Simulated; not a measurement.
# C2H5FN2: single points with varied inputs, part 2 of 2

Gaussian basis; the settings change from run to run.

## 7. HSE06/aug-cc-pVDZ

Contents of in.yaml:

```yaml
crystal:
  periodic: [false, false, false]
  atoms:
    - {symbol: C, position_ang: [-1.431161, 0.445137, 0.671700]}
    - {symbol: N, position_ang: [-0.377722, -0.489020, 0.350225]}
    - {symbol: C, position_ang: [0.630001, -0.089885, -0.266219]}
    - {symbol: N, position_ang: [1.743068, -0.821591, -0.550481]}
    - {symbol: F, position_ang: [0.788734, 1.178247, -0.708264]}
    - {symbol: H, position_ang: [-1.075355, 1.267958, 1.300914]}
    - {symbol: H, position_ang: [-2.215090, -0.081255, 1.215977]}
    - {symbol: H, position_ang: [-1.879086, 0.886498, -0.224988]}
    - {symbol: H, position_ang: [2.272348, -0.534246, -1.355917]}
    - {symbol: H, position_ang: [1.627362, -1.813244, -0.429847]}
basis:
  gaussian: {orbitals: aug-cc-pVDZ}
hamiltonian: {xc: {name: HSE06}}
```

Started as:

```
dft run in.yaml --threads 4 --pin off --events-out ev --progress --plain --max-ram 10444MiB
```

Standard output, cut to the lines that bear on the results:

```text
Functional definition: HSE06
  name "HSE06"
  cite "Heyd, Scuseria & Ernzerhof, J. Chem. Phys. 118, 8207 (2003) doi:10.1063/1.1564060"
  cite "Krukau, Vydrov, Izmaylov & Scuseria, J. Chem. Phys. 125, 224106 (2006) doi:10.1063/1.2404663"
  cite "Heyd & Scuseria, J. Chem. Phys. 120, 7274 (2004) doi:10.1063/1.1668634"
  cite "Ernzerhof & Perdew, J. Chem. Phys. 109, 3313 (1998) doi:10.1063/1.476928"
  cite "Perdew, Burke & Ernzerhof, Phys. Rev. Lett. 77, 3865 (1996) doi:10.1103/PhysRevLett.77.3865"
  parent pbe
[...]
  # The whole range is PBE's own exchange, as in plane waves. The composition of these papers is wPBEh.
[...]
1432 factors; their error is unknown
200 factors; integrals over basis functions are off by at most 5.3e-7 eV
[...]
mean field -7844.41070642 eV, -288.2767763283 hartree, gradient 3.3e-5 eV, S^2 0.000000; 0 other end points of the search recorded, 0 dependent functions left out
reference -7844.41077381 eV, -288.2767788048 hartree; 20, 20 occupied and 140, 140 virtual orbitals, 1432 factors
Total energy: -7844.41077381 eV, -288.2767788048 hartree
```

Wall time 1.4 s (4 threads of Intel Xeon Platinum 8488C, shared host); peak memory 0.31 GiB.

## 8. CAM-B3LYP/def2-SVPD

Set apart from the defaults: coordinates scaled by 1.25, D4 dispersion, the search for lower states set to full.

Contents of in.yaml:

```yaml
crystal:
  periodic: [false, false, false]
  atoms:
    - {symbol: C, position_ang: [-1.788951, 0.556422, 0.839624]}
    - {symbol: N, position_ang: [-0.472152, -0.611276, 0.437781]}
    - {symbol: C, position_ang: [0.787501, -0.112356, -0.332774]}
    - {symbol: N, position_ang: [2.178835, -1.026989, -0.688101]}
    - {symbol: F, position_ang: [0.985917, 1.472809, -0.885330]}
    - {symbol: H, position_ang: [-1.344194, 1.584948, 1.626143]}
    - {symbol: H, position_ang: [-2.768862, -0.101569, 1.519971]}
    - {symbol: H, position_ang: [-2.348858, 1.108122, -0.281235]}
    - {symbol: H, position_ang: [2.840435, -0.667807, -1.694896]}
    - {symbol: H, position_ang: [2.034202, -2.266555, -0.537309]}
basis:
  gaussian: {orbitals: def2-SVPD}
hamiltonian: {xc: {name: CAM-B3LYP}, dispersion: d4}
scf: {lower_state_search: full}
output: {forces: true}
```

The command is unchanged.

Standard output, cut to the lines that bear on the results:

```text
Functional definition: CAM-B3LYP
  name "CAM-B3LYP"
  cite "Yanai, Tew & Handy, Chem. Phys. Lett. 393, 51 (2004) doi:10.1016/j.cplett.2004.06.011"
  cite "Iikura, Tsuneda, Yanai & Hirao, J. Chem. Phys. 115, 3540 (2001) doi:10.1063/1.1383587"
  cite "Becke, Phys. Rev. A 38, 3098 (1988) doi:10.1103/PhysRevA.38.3098"
  cite "Lee, Yang & Parr, Phys. Rev. B 37, 785 (1988) doi:10.1103/PhysRevB.37.785"
  cite "Vosko, Wilk & Nusair, Can. J. Phys. 58, 1200 (1980) doi:10.1139/p80-159"
[...]
  # Exact exchange under (alpha + beta erf(omega r))/r, Becke's under what is left of 1/r.
[...]
1193 factors; their error is unknown
481 factors; integrals over basis functions are off by at most 1.8e-5 eV
[...]
mean field -7833.20457206 eV, -287.8649584865 hartree, gradient 1.4e-5 eV, S^2 0.000000; 0 other end points of the search recorded, 0 dependent functions left out
[...]
Atom 0 at    -1.788951     0.556422     0.839624 Å, force    -0.436762     1.230641    -0.039111 eV/Å
Atom 1 at    -0.472152    -0.611276     0.437781 Å, force     4.799822     5.074022    -3.653068 eV/Å
Atom 2 at     0.787501    -0.112356    -0.332774 Å, force    -2.976878    -1.560701     1.581516 eV/Å
Atom 3 at     2.178835    -1.026989    -0.688101 Å, force    -2.130272     0.068641    -1.280504 eV/Å
Atom 4 at     0.985917     1.472809    -0.885330 Å, force    -0.433172    -4.993505     1.676079 eV/Å
Atom 5 at    -1.344194     1.584948     1.626143 Å, force    -1.266819    -3.590795    -2.679712 eV/Å
Atom 6 at    -2.768862    -0.101569     1.519971 Å, force     3.641452     1.851245    -2.378216 eV/Å
Atom 7 at    -2.348858     1.108122    -0.281235 Å, force     2.078470    -2.009563     3.648748 eV/Å
Atom 8 at     2.840435    -0.667807    -1.694896 Å, force    -3.393282    -1.467289     4.066232 eV/Å
Atom 9 at     2.034202    -2.266555    -0.537309 Å, force     0.117441     5.397304    -0.941965 eV/Å
Dipole moment:     0.044789    -0.346161    -0.138375 e Å
```

It took 1.6 s on 4 threads of Intel Xeon Platinum 8488C, shared host; peak memory 0.37 GiB.

Largest force 7.882 eV/Å, dipole 1.80 D.

## 9. wB97X-V/ANO-RCC-VTZP

Contents of in.yaml:

```yaml
crystal:
  periodic: [false, false, false]
  atoms:
    - {symbol: C, position_ang: [-1.431161, 0.445137, 0.671700]}
    - {symbol: N, position_ang: [-0.377722, -0.489020, 0.350225]}
    - {symbol: C, position_ang: [0.630001, -0.089885, -0.266219]}
    - {symbol: N, position_ang: [1.743068, -0.821591, -0.550481]}
    - {symbol: F, position_ang: [0.788734, 1.178247, -0.708264]}
    - {symbol: H, position_ang: [-1.075355, 1.267958, 1.300914]}
    - {symbol: H, position_ang: [-2.215090, -0.081255, 1.215977]}
    - {symbol: H, position_ang: [-1.879086, 0.886498, -0.224988]}
    - {symbol: H, position_ang: [2.272348, -0.534246, -1.355917]}
    - {symbol: H, position_ang: [1.627362, -1.813244, -0.429847]}
basis:
  gaussian: {orbitals: ANO-RCC-VTZP}
hamiltonian: {xc: {name: wB97X-V}}
output: {forces: true}
```

Launched as before.

Standard output, cut to the lines that bear on the results:

```text
Functional definition: wB97X-V
  name "wB97X-V"
  cite "Mardirossian & Head-Gordon, Phys. Chem. Chem. Phys. 16, 9904 (2014) doi:10.1039/C3CP54374A"
  cite "Becke, J. Chem. Phys. 107, 8554 (1997) doi:10.1063/1.475007"
  cite "Vydrov & Van Voorhis, J. Chem. Phys. 133, 244103 (2010) doi:10.1063/1.3521275"
[...]
      + integral(e_c_pw_opposite_spin*poly(b97_u_opposite, cos0, cos1)) + vv10(b, c)
1396 factors; their error is unknown
360 factors; integrals over basis functions are off by at most 9.4e-6 eV
[...]
mean field -7858.12087446 eV, -288.7806157109 hartree, gradient 1.8e-5 eV, S^2 0.000000; 0 other end points of the search recorded, 0 dependent functions left out
[...]
reference -7858.12087155 eV, -288.7806156039 hartree; 20, 20 occupied and 200, 200 virtual orbitals, 1396 factors
Total energy: -7858.12087155 eV, -288.7806156039 hartree
Relativity: scalar
Atom 0 at    -1.431161     0.445137     0.671700 Å, force    -0.260329     0.248410     0.058238 eV/Å
Atom 1 at    -0.377722    -0.489020     0.350225 Å, force     0.169681    -0.233444    -0.018822 eV/Å
Atom 2 at     0.630001    -0.089885    -0.266219 Å, force    -0.221220    -0.005255     0.112465 eV/Å
Atom 3 at     1.743068    -0.821591    -0.550481 Å, force     0.283168    -0.172087    -0.068083 eV/Å
Atom 4 at     0.788734     1.178247    -0.708264 Å, force    -0.014616     0.209364    -0.055360 eV/Å
Atom 5 at    -1.075355     1.267958     1.300914 Å, force     0.018657    -0.008412     0.004077 eV/Å
Atom 6 at    -2.215090    -0.081255     1.215977 Å, force     0.000764    -0.002986     0.000576 eV/Å
Atom 7 at    -1.879086     0.886498    -0.224988 Å, force     0.005834    -0.009859    -0.010653 eV/Å
Atom 8 at     2.272348    -0.534246    -1.355917 Å, force     0.016369     0.001966    -0.017408 eV/Å
Atom 9 at     1.627362    -1.813244    -0.429847 Å, force     0.001693    -0.027696    -0.005030 eV/Å
Dipole moment:     0.195385    -0.116023    -0.261491 e Å
```

Wall time 10 s (4 threads of Intel Xeon Platinum 8488C, shared host); peak memory 0.93 GiB.

Largest force 0.365 eV/Å, dipole 1.66 D.

## 10. PBE0/aug-cc-pVDZ

Options: charge +1, multiplicity 2, D3(BJ) with three-body dispersion.

Changes to in.yaml since step 9:

```diff
@@ -14,4 +14,6 @@
 basis:
-  gaussian: {orbitals: ANO-RCC-VTZP}
-hamiltonian: {xc: {name: wB97X-V}}
+  gaussian: {orbitals: aug-cc-pVDZ}
+total_charge: 1
+magnetization: {spin_polarized: true, initial_magnetization: 1}
+hamiltonian: {xc: {name: PBE0}, dispersion: d3bjatm}
 output: {forces: true}
```

Same command.

Standard output, cut to the lines that bear on the results:

```text
Functional definition: PBE0
  name "PBE0"
  cite "Adamo & Barone, J. Chem. Phys. 110, 6158 (1999) doi:10.1063/1.478522"
  cite "Perdew, Burke & Ernzerhof, Phys. Rev. Lett. 77, 3865 (1996) doi:10.1103/PhysRevLett.77.3865"
  parent pbe
[...]
1432 factors; their error is unknown
[...]
mean field -7835.47611120 eV, -287.9484360103 hartree, gradient 1.5e-5 eV, S^2 0.768691; 2 other end points of the search recorded, 0 dependent functions left out
[...]
reference -7835.47615284 eV, -287.9484375402 hartree; 20, 19 occupied and 140, 141 virtual orbitals, 1432 factors
Total energy: -7835.61182709 eV, -287.9534234770 hartree
Atom 0 at    -1.431161     0.445137     0.671700 Å, force    -0.310873    -1.266197    -0.009279 eV/Å
Atom 1 at    -0.377722    -0.489020     0.350225 Å, force    -3.151701    -0.737170     2.393021 eV/Å
Atom 2 at     0.630001    -0.089885    -0.266219 Å, force     4.935687     2.336263    -2.768792 eV/Å
Atom 3 at     1.743068    -0.821591    -0.550481 Å, force    -2.801958     0.380049     0.013346 eV/Å
Atom 4 at     0.788734     1.178247    -0.708264 Å, force    -0.301112    -0.905955     0.432363 eV/Å
Atom 5 at    -1.075355     1.267958     1.300914 Å, force     0.455285     0.345428     0.017078 eV/Å
Atom 6 at    -2.215090    -0.081255     1.215977 Å, force     0.000412    -0.159124     0.074106 eV/Å
Atom 7 at    -1.879086     0.886498    -0.224988 Å, force     0.132958     0.293745    -0.374576 eV/Å
Atom 8 at     2.272348    -0.534246    -1.355917 Å, force     0.819131     0.447918    -0.197417 eV/Å
Atom 9 at     1.627362    -1.813244    -0.429847 Å, force     0.222171    -0.734958     0.420150 eV/Å
Dipole moment:     0.242103    -0.410201    -0.171880 e Å
```

It took 4.5 s on 4 threads of Intel Xeon Platinum 8488C, shared host; peak memory 0.51 GiB.

Largest force 6.123 eV/Å, ⟨S²⟩ 0.769.

## 11. The runs in one table

| level | charge | multiplicity | geometry | functions | energy (eV) | time |
| --- | --- | --- | --- | --- | --- | --- |
| CCSD/def2-SVPD | 0 | 1 | shaken | 143 | -7821.497 | 11 s |
| CCSD/6-31++G** | 0 | 1 | shaken | 125 | -7831.025 | 4.1 s |
| B2GP-PLYP/def2-TZVPD | 0 | 1 | shaken | 233 | -7840.540 | 11 s |
| B2PLYP/def2-mTZVPP | 0 | 1 | relaxed | 135 | -7848.414 | 1.4 s |
| revPBE0/def2-SVPD | 0 | 1 | relaxed | 143 | -7843.664 | 1.8 s |
| HSE06/aug-cc-pVDZ | 0 | 1 | relaxed | 160 | -7844.411 | 1.4 s |
| CAM-B3LYP/def2-SVPD | 0 | 1 | scaled | 143 | -7833.320 | 1.6 s |
| wB97X-V/ANO-RCC-VTZP | 0 | 1 | relaxed | 220 | -7858.121 | 10 s |
| PBE0/aug-cc-pVDZ | 1 | 2 | relaxed | 160 | -7835.612 | 4.5 s |

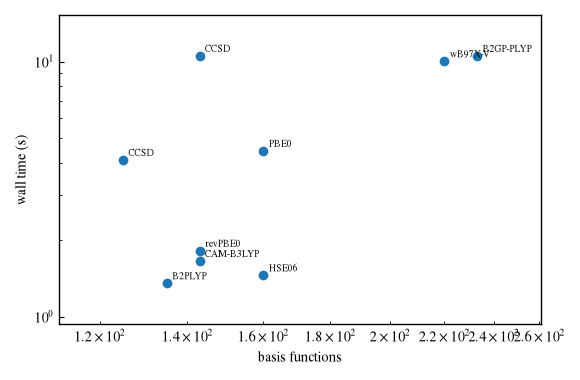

Wall time against the number of basis functions (shared host).

## 12. What came out

The summary covers parts 1 to 2.

| quantity | value |
| --- | --- |
| runs | 9 |
| quickest | B2PLYP/def2-mTZVPP, 1.4 s |
| slowest | CCSD/def2-SVPD, 11 s |
| spread of total energies, same state and geometry | 14.5 eV |
| dipole, same state and geometry | 1.66 to 1.68 D |

CCSD/def2-SVPD took 8 times as long as B2PLYP/def2-mTZVPP. The jobs differ in tasks and options as well as level. The totals spread over 14 eV; they can't be compared across methods or bases. At the PBE0-D4/def2-TZVP geometry and in the same state, the sound runs without point charges leave forces up to 0.43 eV/Å (revPBE0/def2-SVPD), against 19.3 eV/Å where the atoms were moved.
